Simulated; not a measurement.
**Run report: I, single-point calculation**

The run: single-point calculation of I (1 atom in the cell). Method and program: DFT PBE, scalar-relativistic, plane waves, PAW, no spin polarisation.

The structure derives from a Materials Project entry. Figures and captions count atoms from 1; the log counts them from 0 in places.

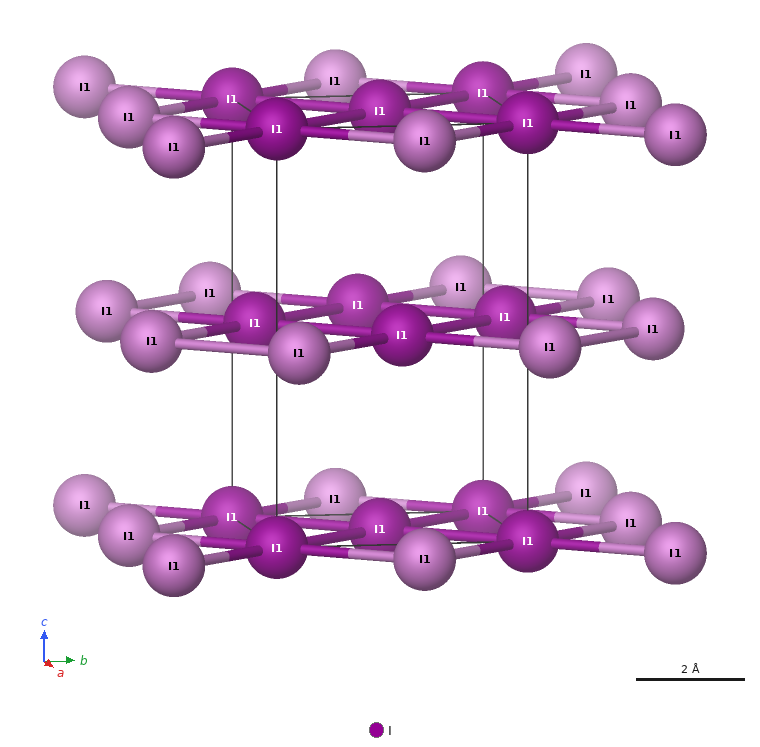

The structure as given in the input (ball-and-stick view of the cell 4 times as large as that of the calculation, set on its symmetry axes, seen slightly off an axis; neighbours outside the cell are drawn fainter; atoms are numbered from 1 in the order of the input).

### Input file
```yaml
crystal:
  lattice:
    - [2.1922454667, 2.3656004428, 0.0]
    - [2.1922454667, -2.3656004428, 0.0]
    - [-2.1922454667, 0.0, -3.9098401324]
  atoms:
    - { symbol: I, position: [0.0, 0.0, 0.0] }
basis:
  ecutwfc: 420
  fft_grid_basis: typed
kpoints:
  mp_grid: { grid: [10, 10, 10] }
hamiltonian:
  xc: pbe
  pseudopotentials: { kind: paw }
scf:
  occupations: { method: gaussian, width: 0.05 }
output:
  forces: true
  stress: true
  eigenvalues: true
  bader: true
  write_density: true
  volumetric_format: npy
  elf: true
```

Launch command:
```bash
dft run input.yaml --threads 1 --pin off --max-ram 2560MiB --backend cpu --events-out ev --progress --plain --runs-dir out
```

### Log
```
Engine: dft, aarch64-unknown-linux-gnu
Pseudopotentials: kind: paw
Pseudopotential: I, paw, valence charge 17, recommended cutoff 420 eV (normal), I.paw
Functional definition: PBE
  parameter kappa = 0.804
  parameter beta = 0.06672455060314922
  exchange = pbe_x(kappa = kappa, mu = beta*pi^2/3)
  correlation = pbe_c(beta = beta)
Crystal: 1 atoms, lattice volume = 40.553 Å³
Basis set: ecut = 420 eV, 797 PW (Γ), exchange–correlation on 48×48×60 points (8 copies of the dense FFT grid, shifted against one another)
Bands: 13, of which v1, the nominal top of the filled ones, is band 9 counted from 1 (8 counted from 0)
Symmetry: 8 space group operations
Space group: Fmmm (ITA 69), of the structure as read, at distance tolerance 3.4e-5 Å
k-points: 171 of 1000
Non-local potential: I, projectors of the file, l = 0: 2, l = 1: 2, l = 2: 2, l = 3: 2
PAW form: soft (Blöchl's): semilocal exchange-correlation on the pseudo side does not see the compensation charge
PAW one-centre angular grid: I, 590 points (default); XC on 64 Gauss nodes
Initial density: superposition of atomic densities (neutral atoms: chi_scale 0, normalization atom), corrected by the library's trained network
Initial wavefunctions: pseudopotential atomic-orbital guess
Functional: x = pbe(κ = 0.804, μ = 0.2195149727645171), c = pbe(β = 0.06672455060314922)
SCF iter   1: F=—  HF=-7512.790817 eV  |F-HF|=—  |Δ(HF+E_count)|=         —  Δρ=1.70e-3  dr2=1.04e-3  ethr=1.77e-3  ⟨swp⟩=6.1  Hψ=14941  notcnv=0
preconditioner: auto → LDOS  [metal: Δε(μ)=0.023 eV  Ē_g=13.211 eV  σ=0.050 eV  W_gap=0.25  n_scr=10 (ndim 8)  ℏωp=15.4 eV  f_vac=0.088  D(μ)=0.65/eV (n_scr^D=2)  β→1.0]
SCF iter   2: F=—  HF=-7512.790533 eV  |F-HF|=—  |Δ(HF+E_count)|=   2.83e-4  Δρ=8.46e-4  dr2=2.62e-4  ethr=6.14e-6  ⟨swp⟩=2.9  Hψ=5291  notcnv=0  defer=4
SCF iter   3: F=—  HF=-7512.790431 eV  |F-HF|=—  |Δ(HF+E_count)|=   1.03e-4  Δρ=1.23e-4  dr2=4.71e-6  ethr=1.54e-6  ⟨swp⟩=2.9  Hψ=3594  notcnv=0  defer=4
SCF iter   4: F=—  HF=-7512.790432 eV  |F-HF|=—  |Δ(HF+E_count)|=   1.33e-6  Δρ=3.74e-5  dr2=3.97e-7  ethr=2.77e-8  ⟨swp⟩=2.0  Hψ=2773  notcnv=0  defer=4
iter 5 did not close the SCF: its close was put off for the readings that it lacked (scf_convergence_deferred on its scf_iter line)
SCF iter   5: F=-7512.790432 eV  HF=-7512.790432 eV  |F-HF|=9.46e-9  |Δ(HF+E_count)|=   1.15e-7  Δρ=6.69e-6  dr2=8.94e-9  ethr=2.33e-9  ⟨swp⟩=2.1  Hψ=3187  notcnv=0  defer=4
SCF iter   6: F=-7512.790432 eV  HF=-7512.790432 eV  |F-HF|=1.25e-9  |Δ(HF+E_count)|=   1.41e-8  Δρ=2.16e-6  dr2=2.28e-9  ethr=5.26e-11  ⟨swp⟩=4.7  Hψ=10853  notcnv=0
SCF 1 converged in 6 iterations: F = -7512.790432 eV  dr2 = 2.28e-9
  greatest PAW one-centre occupation: 0.999 electrons in one spin orbital (limit 2), on the I atom at site 0 (counted from 0), in its partial waves of l = 2
```

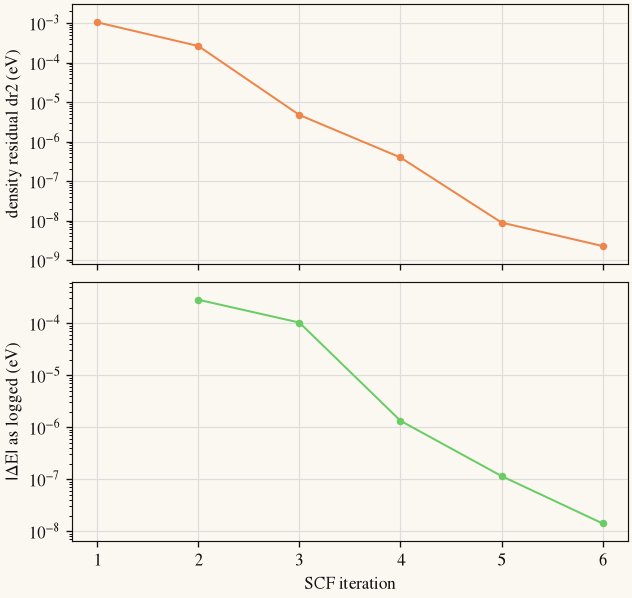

Convergence of the self-consistent field: density residual dr2 and size of the energy change against the SCF iteration. The residual falls at every step.

```
SCF converged after 6 iterations
Free energy (F): -7512.790432 eV
Harris-Foulkes:  -7512.790432 eV  (|F-HF|=1.25e-9)
Internal energy: -7512.789596 eV  (E = F + TS)
E sigma→0 (E₀):  -7512.790014 eV
Entropy (-TS):   -0.000836 eV (-0.836 meV/atom)
Fermi energy:    5.964515 eV
--- Per-component energies (eV) ---
  E_band       = -388.241541
  E_kinetic    = 188.263400
  E_local      = -1987.493974  (includes V_loc(G=0)·N_el)
  E_nonlocal   = -92.352497
  E_hartree    = 1022.173119
  E_xc         = -127.802857
  E_vxc        = -128.166230  (∫ρ·V_xc dr)
  E_paw        = -4814.119557  (= ΣΔE_a)
  E_vpaw       = -412.840368  (= ΣTr[D̂ρ^β])
  E_aug_tail   = -0.000006  (compensation charges beyond the density's cutoff)
  E_ewald      = -1701.457224
  E_smearing   = -0.000836  (= −TS)
  E_closure    = 0.000000  (closes the sum)
  Σ components = -7512.790432   (vs F -7512.790432, Δ=0.00e0)
--- Forces (eV/Å), atoms counted from 1 ---
  atom   1  I      0.00000000     0.00000000     0.00000000
  max |Σ_I F_I| component: 6.31e-30 eV/Å
--- Stress (GPa, compression-positive) ---
        0.429755       0.000000      -0.000000
        0.000000       0.321281      -0.000000
       -0.000000      -0.000000       0.733787
  P = ⅓ Tr σ = 0.4949 GPa (4.949 kbar)
--- Band table (eV; the first three rows and the last of 171) ---
  k-point 0: bands = ["-39.3924", "-39.3734", "-39.1895", "-39.1463", "-39.1070", "-7.9314", "4.0131", "6.7290", "6.9896", "10.4966", "13.5401", "14.2220", "18.2857"]
  k-point 1: bands = ["-39.3924", "-39.3734", "-39.1895", "-39.1463", "-39.1070", "-7.9090", "3.7330", "6.7066", "6.9694", "10.9972", "13.4780", "14.0976", "18.4722"]
  k-point 2: bands = ["-39.3924", "-39.3734", "-39.1895", "-39.1462", "-39.1069", "-7.8492", "3.1139", "6.6492", "6.9176", "12.2720", "13.3276", "13.8217", "19.0057"]
  k-point 170: bands = ["-39.3852", "-39.3528", "-39.1959", "-39.1514", "-39.0929", "-5.1342", "1.8556", "2.1778", "5.1809", "9.8838", "11.7282", "16.4503", "16.6269"]
--- Bader charges: 1 site ---
  site symbol  charge [e]  shift [e]
     0      I      0.0000     0.0000
  estimated error of the sums over rays = 1.1e-5 e
```

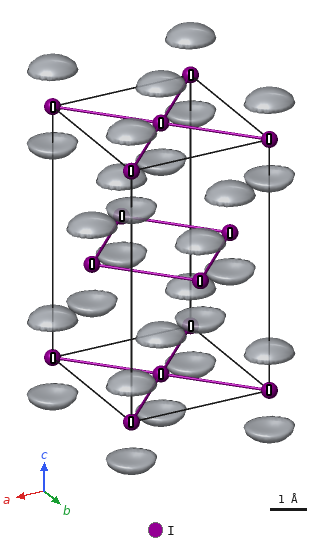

Isosurface of the electron localisation function at 0.8 (grey), seen at an oblique angle. Core shells and regions of very low density are left out. Sticks mark near contacts. The outline is the cell set on symmetry axes. Values along the shortest contacts: I–I (3.23 Å): the ELF peaks at about 0.60 between the atoms. Core electrons are frozen (PAW), so the fields are smoothed inside the atomic spheres.

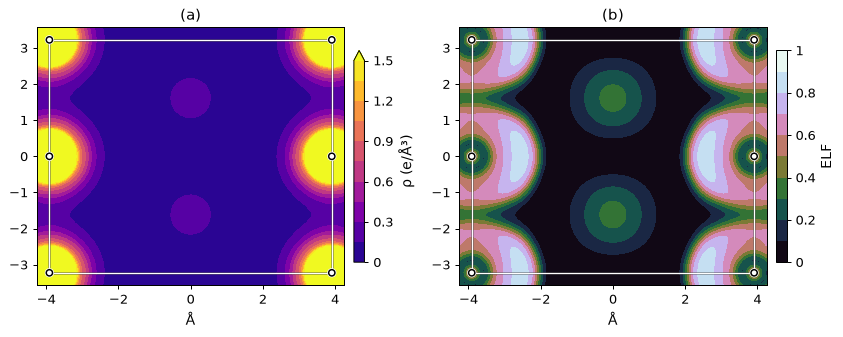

(a) valence pseudo-density; (b) electron localisation function on the (110) plane of the conventional cell. Circles mark the nuclei in the plane (I). I–I (3.23 Å): ρ at the midpoint is about 0.2 e/Å³; the ELF peaks at about 0.60 between the atoms. Away from the nuclei the density in this plane falls to 0.01 e/Å³ at its lowest.

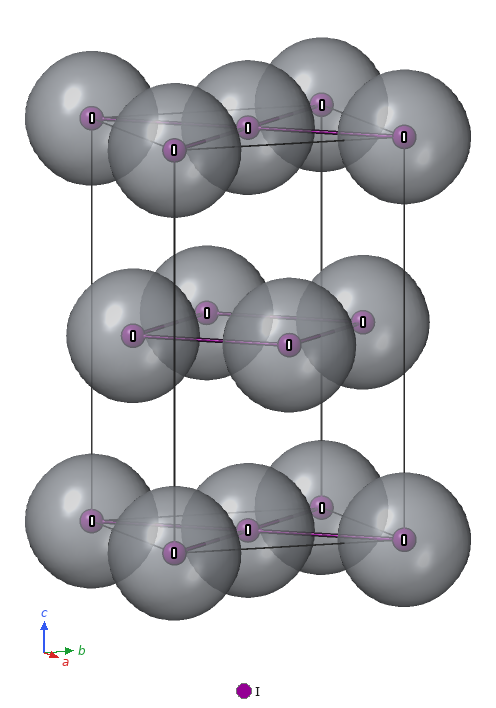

Isosurface of the valence electron density at 0.3 e/Å³ (grey), seen slightly off an axis. Sticks mark near contacts. The outline is the cell set on symmetry axes. At this value the density breaks into separate islands; it holds about 85 % of the electrons treated as valence. It is pinched off along the I–I (3.23 Å) contacts. On the grid the lowest density along these lines, outside the cores, is 0.2 e/Å³ (I–I, 3.23 Å).

### Summary

- outcome: converged
- space group (tolerance 0.01 Å): Fmmm (69)
- electrons treated: 17
- free energy: −7512.7904 eV
- Fermi energy: 5.965 eV
- gap on the k-point mesh: none (metallic)
- pressure: 0.49 GPa
- largest force (length of the vector): under 0.001 eV/Å
- hardware: 1 thread of Arm Neoverse V1, 112 GiB of memory available, shared host
- wall time: 11 s
- peak memory: 0.34 GiB

### Remarks

The cell holds an odd number of electrons but the run has no spin polarisation, so it comes out as a metal.
